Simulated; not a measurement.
# Unfolded bands of ScAl₃

ScAl₃ in the cubic space group Pm3̄m; a = 4.088 Å. Its primitive cell is four times as large as that of a simpler lattice with one atom a cell, if the elements that take turns on its sites are counted as one. The map shows how much of each wave vector k of the small cell the states hold. For this picture levels are drawn 200 meV wide (full width at half height); dark means much weight. Computed with PBE (a plane-wave cutoff of 420 eV and 8 × 8 × 8 k-points). Zero is the Fermi level. Labels are those of the small cell's zone, taken as ideal.

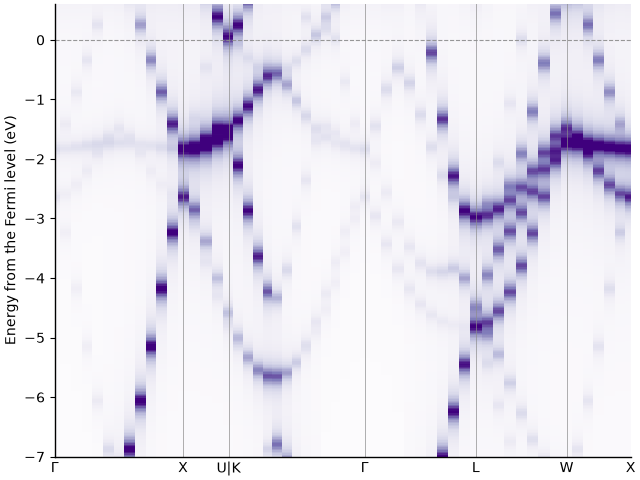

Levels that hold at least 0.8 of a state, those at one energy counted together, carry 22 % of the filled weight down to −5.0 eV, fragments under one half 46 %. Some bands run through, others break up into pieces. Deeper bands aren't counted, and may be mixed less or more.

Spin–orbit coupling is left out.

Cost of the run (SCF, states at listed k-points, bands and DOS, PBE, ScAl3, 4 atoms, k-mesh 8×8×8, cutoff 420 eV, dense mesh 12×12×12): 6 s of wall time on 2 threads of Arm Neoverse V1, shared host.
